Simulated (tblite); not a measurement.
System: Tm₂Si₂O₇, space group C2/m (No. 12).

Structure:
```yaml
crystal:
  lattice:
    - [3.41025, -4.45310, 0.00000]
    - [3.41025, 4.45310, 0.00000]
    - [-0.95824, 0.00000, 4.59484]
  atoms:
    - { symbol: Tm, position: [0.69345, 0.30655, 0.50000] }
    - { symbol: Tm, position: [0.30655, 0.69345, 0.50000] }
    - { symbol: Si, position: [0.78140, 0.78140, 0.08700] }
    - { symbol: Si, position: [0.21860, 0.21860, 0.91300] }
    - { symbol: O, position: [0.38620, 0.08520, 0.72130] }
    - { symbol: O, position: [0.91480, 0.61380, 0.27870] }
    - { symbol: O, position: [0.61380, 0.91480, 0.27870] }
    - { symbol: O, position: [0.08520, 0.38620, 0.72130] }
    - { symbol: O, position: [0.00000, 0.00000, 0.00000] }
    - { symbol: O, position: [0.61960, 0.61960, 0.78700] }
    - { symbol: O, position: [0.38040, 0.38040, 0.21300] }
```

Computed with tblite 0.8.0: tight-binding or semiempirical theory, collinear spins; energies at scaled volumes of the given cell, shape and fractions fixed, counted from the fit's minimum, third-order Birch-Murnaghan fit. Level: GFN1-xTB, collinear spin.

k mesh 1×1×1; occupations Fermi–Dirac; smearing width 0.05 eV; potentials the method's own minimal valence basis; fixed cell moment 1 μB; program settings supercell 1,1,2.

Predict the energy against volume. The volume takes the values 11.93, 12.18, 12.43, 12.69, 12.94, 13.19, 13.45 Å³/atom.

A third-order Birch–Murnaghan fit gives V0 = 13.41 Å³/atom, B0 = 127 GPa and B′ = 3.6. The energy falls from 78.01 meV/atom at volume 11.93 Å³/atom to 0.02 meV/atom at 13.45 Å³/atom.

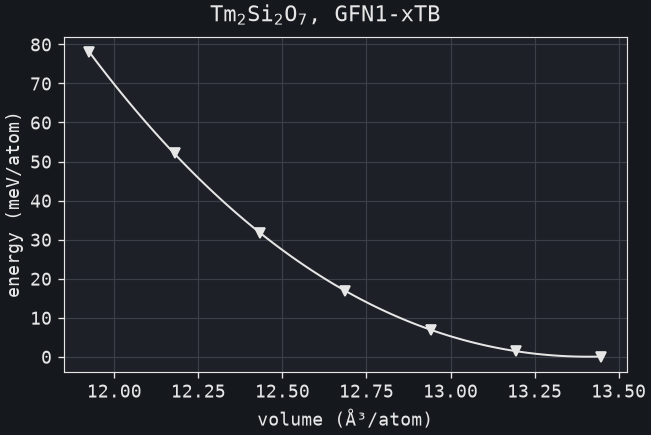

Keep in mind: the fit and the printed pressures don't fully agree, or the minimum lies near the end of the range; gamma point supercell; lanthanide f in core; settings unsound, not the property of this crystal; shape and atomic fractions are frozen while scaling, which makes layered, chain and framework solids too stiff.

Run times: 8 timed runs behind this took 0.84 to 6.2 s of wall time each (median 0.89 s), on one thread of Arm Neoverse V2. The hosts were shared with other jobs, which can slow a run.
